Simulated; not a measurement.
# KCo2As2: elastic constants, part 2 of 4

This session takes KCo2As2 and sets out to find the equilibrium cell, tighten the relaxation for response calculations and compute the elastic constants.

DFT PBEsol, scalar-relativistic, plane waves, PAW. Earlier steps stand in the parts before.

## (3) The relaxation

input.yaml

```yaml
crystal:
  lattice:
    - [-1.8699690938, 1.8699690938, 6.8199068568]
    - [1.8699690938, -1.8699690938, 6.8199068568]
    - [1.8699690938, 1.8699690938, -6.8199068568]
  atoms:
    - { symbol: K, position: [0.0, 0.0, 0.0] }
    - { symbol: Co, position: [0.75, 0.25, 0.5] }
    - { symbol: Co, position: [0.25, 0.75, 0.5] }
    - { symbol: As, position: [0.34654986, 0.34654986, 0.0] }
    - { symbol: As, position: [0.65345014, 0.65345014, 0.0] }
basis:
  ecutwfc: 420
kpoints:
  mp_grid: { grid: [14, 14, 14] }
hamiltonian:
  xc: pbesol
scf:
  occupations: { method: gaussian, width: 0.1 }
output:
  forces: true
  stress: true
  eigenvalues: true
  write_density: true
  write_potential: true
  elf: true
  volumetric_format: npy
relax:
  adjacent_minimum: "off"
  f_tol: 0.005
  max_steps: 80
  cell: { stress_tol: 0.05 }
```

The run is started by

```bash
$ dft run input.yaml --threads 2 --pin off --max-ram 5120MiB --backend cpu --events-out ev --progress --plain --runs-dir out
```

Output:

```text
Warning: RAYON_NUM_THREADS=2 ignored (pool sized by the plan → 2); use --threads N
basis.fft_grid_basis auto: the FFT boxes are laid along the combinations [[1, -1, 0], [0, 1, 0], [1, 0, 1]] of the cell's own vectors, 5.289, 7.315 and 3.740 Å long. The dense box has 36×50×25 points. Along the cell's own vectors, as sized, it would have 50×50×50, 2.78 times as many. Of the 16 symmetry operations that the crystal satisfies within crystal.symmetry.tolerance (time reversal apart; of a slab, those that keep its plane) the dense box along the cell's own vectors carries 16, and the one as laid loses 14 of those. basis.fft_grid_basis: typed keeps the cell's own vectors: state it where this run's energies or levels are differenced outside the engine with another run's, or held beside a run that keeps those vectors. Those combinations have planes normal to reciprocal vector 3, as the cell's own vectors have. Each planar average written beside output.write_density, output.write_potential has a row for each plane of the box: 25. The volumetric files lie along those combinations, not along the cell's own vectors: a cube or XSF file states them, and fields.json those of NumPy files.
Engine: dft, aarch64-unknown-linux-gnu
Pseudopotentials: kind: paw
Pseudopotential: K, paw, valence charge 9, recommended cutoff 420 eV (normal), K.paw
Pseudopotential: Co, paw, valence charge 17, recommended cutoff 420 eV (normal), Co.paw
Pseudopotential: As, paw, valence charge 15, recommended cutoff 420 eV (normal), As.paw
Functional definition: PBEsol
  exchange = pbesol_x
  correlation = pbesol_c
Crystal: 5 atoms, lattice volume = 95.391 Å³
Basis set: ecut = 420 eV, 1875 PW (Γ), FFT grids on a1−a2, a2, a1+a3, exchange–correlation on 72×100×50 points (8 copies of the dense FFT grid, shifted against one another)
Bands: 44, of which v1, the nominal top of the filled ones, is band 37 counted from 1 (36 counted from 0)
Symmetry: 16 space group operations
Space group: I4/mmm (ITA 139), of the structure as read, at distance tolerance 4.6e-5 Å
k-points: 244 of 2744
Non-local potential: K, projectors of the file, l = 0: 3, l = 1: 2, l = 2: 2
Non-local potential: Co, projectors of the file, l = 0: 3, l = 1: 2, l = 2: 3, l = 3: 1
Non-local potential: As, projectors of the file, l = 0: 2, l = 1: 2, l = 2: 3, l = 3: 1
PAW form: soft (Blöchl's): semilocal exchange-correlation on the pseudo side does not see the compensation charge
PAW frozen core: K, regenerated for the run's functional, and the local potential with it (the file was generated under x = pbe(κ = 0.804, μ = 0.2195149727645171), c = pbe(β = 0.06672455060314922))
PAW frozen core: Co, regenerated for the run's functional, and the local potential with it (the file was generated under x = pbe(κ = 0.804, μ = 0.2195149727645171), c = pbe(β = 0.06672455060314922))
PAW frozen core: As, regenerated for the run's functional, and the local potential with it (the file was generated under x = pbe(κ = 0.804, μ = 0.2195149727645171), c = pbe(β = 0.06672455060314922))
PAW one-centre angular grid: K, 110 points (default); XC on 64 Gauss nodes
PAW one-centre angular grid: Co, 590 points (default); XC on 64 Gauss nodes
PAW one-centre angular grid: As, 590 points (default); XC on 64 Gauss nodes
Initial density: superposition of atomic densities (neutral atoms: chi_scale 0, normalization atom), corrected by the library's trained network
Initial wavefunctions: pseudopotential atomic-orbital guess
Functional: x = pbesol(κ = 0.804, μ = 0.12345679012345678), c = pbesol(β = 0.046)
SCF iter   1: F=—  HF=-21330.139562 eV  |F-HF|=—  |Δ(HF+E_count)|=         —  Δρ=1.66e-2  dr2=1.76e-1  ethr=1.77e-3  ⟨swp⟩=7.1  Hψ=40684  notcnv=0
preconditioner: auto → LDOS  [metal: Δε(μ)=0.006 eV  Ē_g=8.752 eV  σ=0.100 eV  W_gap=0.04  n_scr=32 (ndim 8)  ℏωp=22.5 eV  f_vac=0.062  D(μ)=1.88/eV (n_scr^D=12)  β→1.0]
SCF iter   2: F=—  HF=-21330.184847 eV  |F-HF|=—  |Δ(HF+E_count)|=   4.53e-2  Δρ=2.86e-2  dr2=4.61e-1  ethr=2.41e-4  ⟨swp⟩=2.0  Hψ=22968  notcnv=0  defer=456  recentre
SCF iter   3: F=—  HF=-21330.120651 eV  |F-HF|=—  |Δ(HF+E_count)|=   6.42e-2  Δρ=3.56e-3  dr2=8.40e-3  ethr=2.41e-4  ⟨swp⟩=2.3  Hψ=20349  notcnv=0  defer=456
SCF iter   4: F=—  HF=-21330.119881 eV  |F-HF|=—  |Δ(HF+E_count)|=   7.70e-4  Δρ=3.54e-4  dr2=1.09e-4  ethr=1.15e-5  ⟨swp⟩=1.9  Hψ=12885  notcnv=0  defer=399
SCF iter   5: F=—  HF=-21330.119883 eV  |F-HF|=—  |Δ(HF+E_count)|=   1.91e-6  Δρ=6.68e-5  dr2=2.80e-6  ethr=1.50e-7  ⟨swp⟩=2.1  Hψ=14107  notcnv=0  defer=399
SCF iter   6: F=—  HF=-21330.119887 eV  |F-HF|=—  |Δ(HF+E_count)|=   3.40e-6  Δρ=3.70e-5  dr2=9.63e-7  ethr=3.84e-9  ⟨swp⟩=2.0  Hψ=17236  notcnv=0  defer=391
SCF iter   7: F=-21330.119887 eV  HF=-21330.119887 eV  |F-HF|=1.51e-8  |Δ(HF+E_count)|=   4.22e-9  Δρ=6.28e-6  dr2=2.82e-8  ethr=1.37e-10  ⟨swp⟩=10.3  Hψ=77002  notcnv=0
SCF 1 converged in 7 iterations: F = -21330.119887 eV  dr2 = 2.82e-8
relax step   1: F+E_penalty+E_count = -21330.11988651 eV  Δ(F+E_penalty+E_count) = +0.000e0 eV  max|allowed force component| = 5.494e-3 eV/Å  Δτ_max = 0.0000 Å  P = -1.233 GPa  Ω = 95.391 Å³  (7 SCF iters, dr2 threshold 1.00e-7 eV, accepted)
Crystal: 5 atoms, lattice volume = 93.752 Å³
Basis set: ecut = 420 eV, 1819 PW (Γ), FFT grids on a1−a2, a2, a1+a3, exchange–correlation on 72×100×50 points (8 copies of the dense FFT grid, shifted against one another)
Initial density: handed on by an earlier stage of this run
Initial wavefunctions: those handed on with the density
iter 1 solved again at ethr=2.78e-6 eV; its pass at ethr=3.10e-3 eV (dr2=2.03e-3 eV) is discarded
SCF iter   1: F=—  HF=-21330.129016 eV  |F-HF|=—  |Δ(HF+E_count)|=         —  Δρ=1.43e-3  dr2=2.04e-3  ethr=2.78e-6  ⟨swp⟩=1.1  Hψ=53021  notcnv=0
preconditioner: auto → LDOS  [metal: Δε(μ)=0.005 eV  Ē_g=8.814 eV  σ=0.100 eV  W_gap=0.03  n_scr=32 (ndim 8)  ℏωp=22.7 eV  f_vac=0.049  D(μ)=1.88/eV (n_scr^D=12)  β→1.0]
SCF iter   2: F=—  HF=-21330.129101 eV  |F-HF|=—  |Δ(HF+E_count)|=   8.47e-5  Δρ=1.93e-3  dr2=2.50e-3  ethr=2.78e-6  ⟨swp⟩=2.0  Hψ=19718  notcnv=0
SCF iter   3: F=—  HF=-21330.128412 eV  |F-HF|=—  |Δ(HF+E_count)|=   6.89e-4  Δρ=7.62e-4  dr2=3.57e-4  ethr=2.78e-6  ⟨swp⟩=2.0  Hψ=18817  notcnv=0
SCF iter   4: F=—  HF=-21330.128379 eV  |F-HF|=—  |Δ(HF+E_count)|=   3.31e-5  Δρ=9.52e-5  dr2=3.56e-6  ethr=4.89e-7  ⟨swp⟩=2.0  Hψ=12271  notcnv=0
SCF iter   5: F=—  HF=-21330.128380 eV  |F-HF|=—  |Δ(HF+E_count)|=   6.12e-7  Δρ=5.75e-5  dr2=2.25e-6  ethr=6.85e-10  ⟨swp⟩=11.0  Hψ=94125  notcnv=0
SCF iter   6: F=—  HF=-21330.128380 eV  |F-HF|=—  |Δ(HF+E_count)|=   8.91e-9  Δρ=4.33e-5  dr2=1.32e-6  ethr=3.08e-9  ⟨swp⟩=1.0  Hψ=10736  notcnv=0
SCF iter   7: F=-21330.128380 eV  HF=-21330.128380 eV  |F-HF|=2.73e-8  |Δ(HF+E_count)|=   1.29e-7  Δρ=5.78e-6  dr2=2.65e-8  ethr=6.85e-10  ⟨swp⟩=7.0  Hψ=68868  notcnv=0
SCF 2 converged in 7 iterations: F = -21330.128380 eV  dr2 = 2.65e-8
relax step   2: F+E_penalty+E_count = -21330.12837952 eV  Δ(F+E_penalty+E_count) = -8.493e-3 eV  max|allowed force component| = 2.564e-2 eV/Å  Δτ_max = 0.0176 Å  P = -0.442 GPa  Ω = 93.752 Å³  energy of the carried Pulay correction = +5.355e-4 eV  (7 SCF iters, dr2 threshold 5.00e-7 eV, accepted)
Crystal: 5 atoms, lattice volume = 93.039 Å³
Basis set: ecut = 420 eV, 1811 PW (Γ), FFT grids on a1−a2, a2, a1+a3, exchange–correlation on 72×100×50 points (8 copies of the dense FFT grid, shifted against one another)
iter 1 solved again at ethr=5.09e-7 eV; its pass at ethr=3.10e-3 eV (dr2=3.72e-4 eV) is discarded
SCF iter   1: F=—  HF=-21330.129546 eV  |F-HF|=—  |Δ(HF+E_count)|=         —  Δρ=5.22e-4  dr2=4.10e-4  ethr=5.09e-7  ⟨swp⟩=2.8  Hψ=49453  notcnv=0
preconditioner: auto → LDOS  [metal: Δε(μ)=0.004 eV  Ē_g=8.836 eV  σ=0.100 eV  W_gap=0.02  n_scr=32 (ndim 8)  ℏωp=22.8 eV  f_vac=0.046  D(μ)=1.85/eV (n_scr^D=12)  β→1.0]
SCF iter   2: F=—  HF=-21330.129540 eV  |F-HF|=—  |Δ(HF+E_count)|=   6.41e-6  Δρ=7.01e-4  dr2=3.43e-4  ethr=5.09e-7  ⟨swp⟩=2.1  Hψ=19596  notcnv=0
SCF iter   3: F=—  HF=-21330.129447 eV  |F-HF|=—  |Δ(HF+E_count)|=   9.32e-5  Δρ=3.43e-4  dr2=6.71e-5  ethr=4.70e-7  ⟨swp⟩=2.1  Hψ=18675  notcnv=0
SCF iter   4: F=—  HF=-21330.129438 eV  |F-HF|=—  |Δ(HF+E_count)|=   8.24e-6  Δρ=3.19e-5  dr2=6.14e-7  ethr=9.19e-8  ⟨swp⟩=2.0  Hψ=13082  notcnv=0
SCF iter   5: F=—  HF=-21330.129439 eV  |F-HF|=—  |Δ(HF+E_count)|=   2.13e-7  Δρ=3.36e-5  dr2=8.22e-7  ethr=6.85e-10  ⟨swp⟩=9.1  Hψ=74307  notcnv=0
SCF iter   6: F=-21330.129439 eV  HF=-21330.129439 eV  |F-HF|=1.45e-7  |Δ(HF+E_count)|=   4.32e-8  Δρ=1.44e-5  dr2=1.51e-7  ethr=6.85e-10  ⟨swp⟩=6.9  Hψ=66595  notcnv=0
SCF 3 converged in 6 iterations: F = -21330.129439 eV  dr2 = 1.51e-7
relax step   3: F+E_penalty+E_count = -21330.12943852 eV  Δ(F+E_penalty+E_count) = -1.059e-3 eV  max|allowed force component| = 1.183e-3 eV/Å  Δτ_max = 0.0056 Å  P = +0.021 GPa  Ω = 93.039 Å³  energy of the carried Pulay correction = +7.717e-4 eV  (6 SCF iters, dr2 threshold 5.00e-7 eV, accepted)
Initial wavefunctions: pseudopotential atomic-orbital guess (no wavefunctions were taken with the density)
iter 1 solved again at ethr=1.15e-7 eV; its pass at ethr=3.10e-3 eV (dr2=8.38e-5 eV) is discarded
SCF iter   1: F=—  HF=-21330.128772 eV  |F-HF|=—  |Δ(HF+E_count)|=         —  Δρ=8.78e-5  dr2=1.52e-6  ethr=1.15e-7  ⟨swp⟩=3.1  Hψ=66963  notcnv=0
preconditioner: auto → LDOS  [metal: Δε(μ)=0.006 eV  Ē_g=8.834 eV  σ=0.100 eV  W_gap=0.03  n_scr=32 (ndim 8)  ℏωp=22.8 eV  f_vac=0.047  D(μ)=1.85/eV (n_scr^D=12)  β→1.0]
SCF iter   2: F=—  HF=-21330.128769 eV  |F-HF|=—  |Δ(HF+E_count)|=   2.87e-6  Δρ=1.77e-4  dr2=2.80e-5  ethr=2.08e-9  ⟨swp⟩=2.0  Hψ=19747  notcnv=0
SCF iter   3: F=—  HF=-21330.128768 eV  |F-HF|=—  |Δ(HF+E_count)|=   1.27e-6  Δρ=1.31e-4  dr2=9.17e-6  ethr=2.08e-9  ⟨swp⟩=2.0  Hψ=19784  notcnv=0
SCF iter   4: F=—  HF=-21330.128767 eV  |F-HF|=—  |Δ(HF+E_count)|=   1.17e-6  Δρ=3.05e-5  dr2=5.25e-7  ethr=2.08e-9  ⟨swp⟩=2.0  Hψ=19735  notcnv=0
SCF iter   5: F=—  HF=-21330.128767 eV  |F-HF|=—  |Δ(HF+E_count)|=   8.01e-8  Δρ=1.20e-5  dr2=8.25e-8  ethr=7.19e-10  ⟨swp⟩=2.0  Hψ=12723  notcnv=0
SCF iter   6: F=—  HF=-21330.128767 eV  |F-HF|=—  |Δ(HF+E_count)|=   1.09e-8  Δρ=2.61e-6  dr2=4.12e-9  ethr=1.13e-10  ⟨swp⟩=2.0  Hψ=13097  notcnv=0
SCF iter   7: F=-21330.128767 eV  HF=-21330.128767 eV  |F-HF|=1.09e-11  |Δ(HF+E_count)|=  3.42e-10  Δρ=2.05e-7  dr2=2.65e-11  ethr=1.00e-12  ⟨swp⟩=5.1  Hψ=57488  notcnv=0
SCF 4 converged in 7 iterations: F = -21330.128767 eV  dr2 = 2.65e-11
relax step   4: F+E_penalty+E_count = -21330.12876673 eV  Δ(F+E_penalty+E_count) = +6.718e-4 eV  max|allowed force component| = 1.008e-3 eV/Å  Δτ_max = 0.0000 Å  P = +0.010 GPa  Ω = 93.039 Å³  stress off target by 2.86e-2 GPa  SCF on the basis re-selected at this cell (its energy is not comparable with the rows above)  (7 SCF iters)
basis re-selected at this cell: Δ(F+E_penalty+E_count) = +6.718e-4 eV, ΔP = -0.011 GPa vs the last step (what re-selecting the basis moved, of the pressure what is left beyond the Pulay correction that the steps carried, after the strain that the cell walked since its last selection, with what the two solves' SCF thresholds leave and, on support functions, any second-order correction that the steps lacked; it is no measure of the basis error at this ecutwfc). This SCF's stress stands 2.86e-2 GPa from its target on what of the cell is left free (relax.cell.stress_tol is 5.00e-2 GPa) and its largest allowed force component is 1.01e-3 eV/Å (relax.f_tol is 5.00e-3 eV/Å): within both
SCF converged after 7 iterations
Free energy (F): -21330.128767 eV
Harris-Foulkes:  -21330.128767 eV  (|F-HF|=1.09e-11)
Internal energy: -21330.119514 eV  (E = F + TS)
E sigma→0 (E₀):  -21330.124140 eV
Entropy (-TS):   -0.009253 eV (-1.851 meV/atom)
Fermi energy:    11.157586 eV
--- Per-component energies (eV) ---
  E_band       = -1238.149562
  E_kinetic    = 1376.740283
  E_local      = -14869.773282  (includes V_loc(G=0)·N_el)
  E_nonlocal   = -404.210697
  E_hartree    = 6972.848354
  E_xc         = -608.575891
  E_vxc        = -734.247506  (∫ρ·V_xc dr)
  E_paw        = -7318.955439  (= ΣΔE_a)
  E_vpaw       = -552.354612  (= ΣTr[D̂ρ^β])
  E_aug_tail   = 0.000155  (compensation charges beyond the density's cutoff)
  E_ewald      = -6480.610579
  E_core_change = 2.417581  (= ΣΔE_core)
  E_smearing   = -0.009253  (= −TS)
  E_closure    = -0.000000  (closes the sum)
  Σ components = -21330.128767   (vs F -21330.128767, Δ=0.00e0)
--- Forces (eV/Å), atoms counted from 1 ---
  atom   1  K     -0.00000000     0.00000000     0.00000000
  atom   2  Co    -0.00000000     0.00000000     0.00000000
  atom   3  Co    -0.00000000     0.00000000     0.00000000
  atom   4  As     0.00000000    -0.00000000    -0.00100836
  atom   5  As     0.00000000     0.00000000     0.00100836
  max |Σ_I F_I| component: 8.67e-19 eV/Å
--- Stress (GPa, compression-positive) ---
        0.028578       0.000000      -0.000000
        0.000000       0.028578       0.000000
        0.000000       0.000000      -0.026747
  P = ⅓ Tr σ = 0.0101 GPa (0.101 kbar)
--- Band table (eV; the first three rows and the last of 244) ---
  k-point 0: bands = ["-83.6408", "-83.6215", "-47.1907", "-47.1907", "-47.0964", "-47.0964", "-46.9769", "-46.9556", "-24.4884", "-24.4856", "-24.4726", "-24.4726", "-24.4720", "-24.4720", "-24.4710", "-24.4695", "-24.4518", "-24.4517", "-19.6036", "-3.2996", "-3.0757", "-3.0757", "-1.7643", "0.0222", "5.7046", "6.6978", "7.3581", "7.3581", "7.9162", "8.5694", "8.5694", "9.7352", "9.7358", "10.3423", "10.7731", "10.7731", "10.9818", "12.9681", "13.8586", "13.8586", "14.3715", "14.4694", "15.9797", "16.0555"]
  k-point 1: bands = ["-83.6403", "-83.6220", "-47.1913", "-47.1856", "-47.1017", "-47.0959", "-46.9764", "-46.9561", "-24.4881", "-24.4854", "-24.4728", "-24.4726", "-24.4722", "-24.4720", "-24.4710", "-24.4696", "-24.4517", "-24.4516", "-19.6007", "-3.2854", "-3.1090", "-3.0914", "-1.6697", "0.0265", "5.8010", "6.7423", "7.2310", "7.3872", "7.9788", "8.3459", "8.5356", "9.7330", "9.7535", "10.2873", "10.4741", "10.5962", "11.2040", "12.9714", "13.2277", "13.2812", "15.0329", "15.1582", "16.1021", "16.3336"]
  k-point 2: bands = ["-83.6390", "-83.6233", "-47.1929", "-47.1713", "-47.1165", "-47.0947", "-46.9748", "-46.9575", "-24.4873", "-24.4850", "-24.4732", "-24.4729", "-24.4725", "-24.4720", "-24.4711", "-24.4699", "-24.4514", "-24.4513", "-19.5925", "-3.2474", "-3.1856", "-3.1352", "-1.4116", "0.0427", "6.0522", "6.8753", "6.9442", "7.4690", "7.7773", "8.1227", "8.4455", "9.7009", "9.7754", "10.1422", "10.1447", "10.2010", "11.3639", "12.4776", "12.6883", "12.8993", "15.8246", "15.8821", "16.4613", "17.1241"]
  k-point 243: bands = ["-83.6408", "-83.6215", "-47.1907", "-47.1907", "-47.0964", "-47.0964", "-46.9769", "-46.9556", "-24.4884", "-24.4856", "-24.4727", "-24.4727", "-24.4719", "-24.4719", "-24.4710", "-24.4695", "-24.4521", "-24.4514", "-19.6036", "-3.3830", "-3.0757", "-3.0757", "-1.4402", "-0.3058", "6.1864", "6.4588", "7.3375", "7.3375", "7.9163", "8.5891", "8.5891", "9.7069", "10.3426", "10.5658", "10.6496", "10.8170", "10.8170", "10.9818", "13.7691", "13.7691", "14.5917", "15.2188", "16.2603", "16.9275"]
--- Relaxed structure (3 steps of the walk, 3 accepted, 1 SCFs on fresh bases) ---
  F+E_penalty+E_count = -21330.12876673 eV   max|allowed force component| = 1.008e-3 eV/Å   (the final SCF, on the basis selected at the relaxed cell)
  cell:  # Å, volume = 93.0387 Å³
    - [-1.857762603098735, 1.857762603098735, 6.739429407109504]
    - [1.857762603098735, -1.857762603098735, 6.739429407109504]
    - [1.857762603098735, 1.857762603098735, -6.739429407109504]
  atoms:
    - { symbol: K, position: [-3.540370910824902e-36, -6.034723143451553e-38, -3.6007181422594174e-36] }
    - { symbol: Co, position: [0.75, 0.25, 0.5] }
    - { symbol: Co, position: [0.25, 0.75, 0.5] }
    - { symbol: As, position: [0.34825003560459944, 0.34825003560459944, 1.26426930043716e-35] }
    - { symbol: As, position: [0.6517499643954006, 0.6517499643954006, 3.272567924897514e-35] }
```

It took 2.4 min on 2 threads of Arm Neoverse V2, shared host; peak memory 0.95 GiB.

Step by step:

| step | E - E(step 1) (eV/cell) | largest force component (eV/Å) | pressure (GPa) | volume (Å³) |
| --- | --- | --- | --- | --- |
| 1 | 0.0000 | 0.0055 | -1.23 | 95.39 |
| 2 | -0.0085 | 0.0256 | -0.44 | 93.75 |
| 3 | -0.0096 | 0.0012 | 0.02 | 93.04 |
| 4 | -0.0089 | 0.0010 | 0.01 | 93.04 |

Step 1 is the start. Step 4 repeats the geometry before it on a plane-wave basis chosen anew for that cell, so its energy need not be comparable with the rows above.

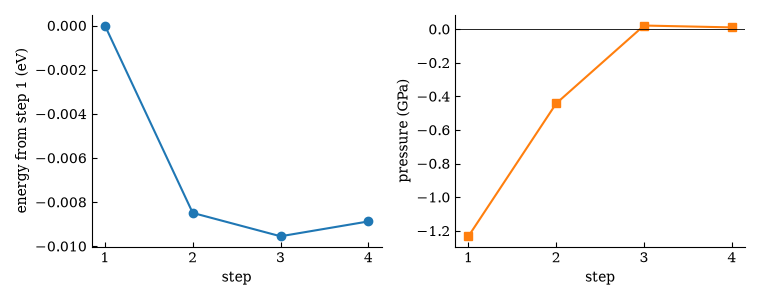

Energy and pressure along the relaxation.

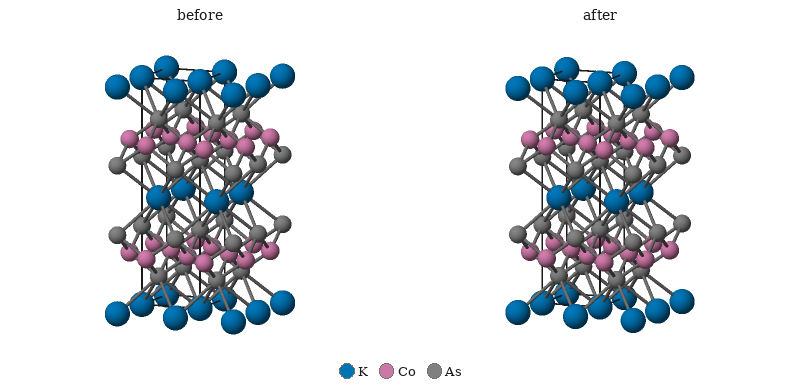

The structure before (left) and after (right) the relaxation, drawn at the same scale.

Lengths and angles in the start's conventional setting:

|  | before | after | change |
| --- | --- | --- | --- |
| a (Å) | 3.740 | 3.716 | -0.7 % |
| b (Å) | 3.740 | 3.716 | -0.7 % |
| c (Å) | 13.640 | 13.479 | -1.2 % |
| volume (Å³/atom) | 19.08 | 18.61 | -2.5 % |
| shortest distance (Å) | 2.287 | 2.281 | -0.2 % |
| space group (0.01 Å) | I4/mmm | I4/mmm | same |

Forces and stress were held to the start's 16 operations: a distortion of lower symmetry was not tested.

The maps below are laid out on this run's own conventional cell (a, b, c = 3.716, 3.716, 13.479 Å).

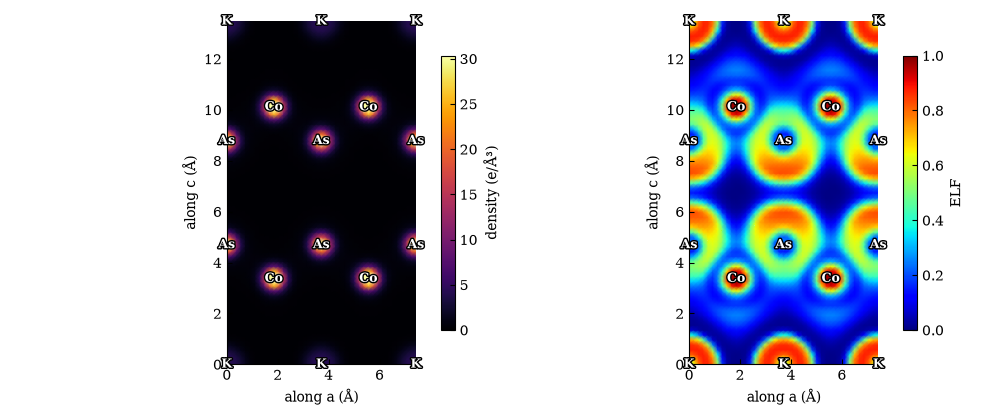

Density (left) and ELF (right) in a lattice plane of the grid's cell (edges 3.72 and 13.48 Å, at 0.000 of the third edge), which holds K and Co and As. Only atoms in the plane are labelled; the density scale stops at 30.36 e/Å³. Both are smooth fields of the valence electrons: close to the nuclei they are not physical.

Outside the cores ELF peaks at 0.83 beside As, off the lines to its neighbours, 1.3 Å from As.

(Continued in part 3 of 4.)
